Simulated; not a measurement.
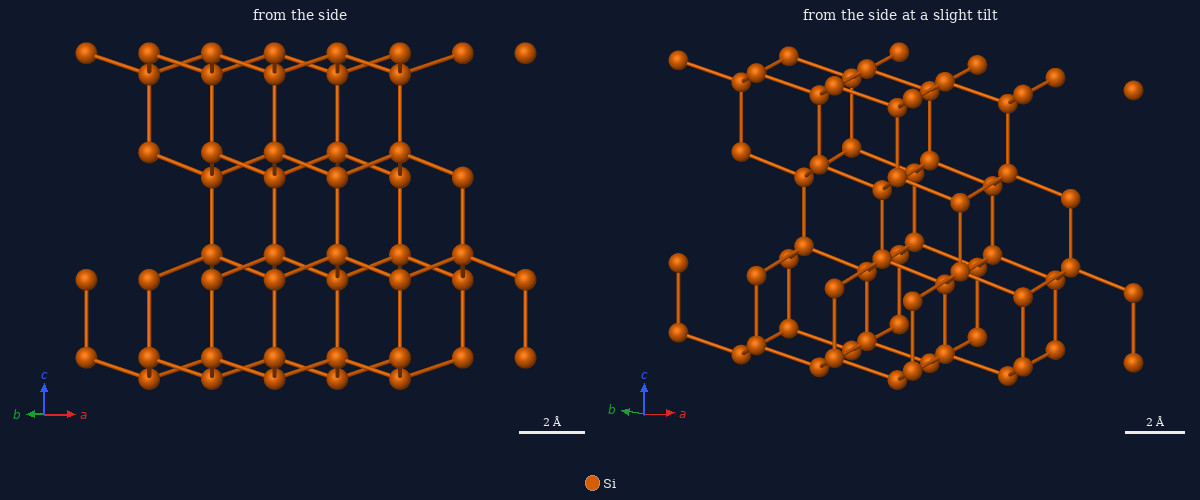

A ball-and-stick picture of a periodic slab, seen from the side and from the side at a slight tilt. The surface normal points up in side views; the vacuum is left out. 2×3 cells are drawn in the plane, with atoms at the edges repeated.

The cell holds 8 Si. The slab was cut from bulk Si (Fd-3m).

What is the slab's thickness, atom centre to atom centre?

About 10 Å from the lowest to the highest atom.

State the number of planes and their content from above.

Eight planes: Si / Si / Si / Si / Si / Si / Si / Si.

Name the surface by its Miller indices.

(1 1 1).

All computed values are from DFT PBE, scalar-relativistic, plane waves, PAW. Settings: a cutoff energy of 420 eV, Brillouin-zone sampling on a 9×9×1 mesh, Gaussian smearing of 0.05 eV, no spin polarisation.

Predict the work functions of both surfaces.

4.70 eV on both faces.

The starting point was a structure based on an entry of the Materials Project, from which, or from its relaxed cell, a slab was cut. The atoms were relaxed in a fixed cell with DFT PBE, scalar-relativistic, plane waves, PAW.

Run time: the PBE relaxation behind this (8 atoms in its input) took 12 s of wall time on 4 threads of Arm Neoverse V1, with a peak memory of 0.58 GiB. Command: `dft run input.yaml --threads 4 --pin off --max-ram 8192MiB --backend cpu --events-out ev --progress --plain --runs-dir out`. The host was shared, so the time is rough. The program was a development build.
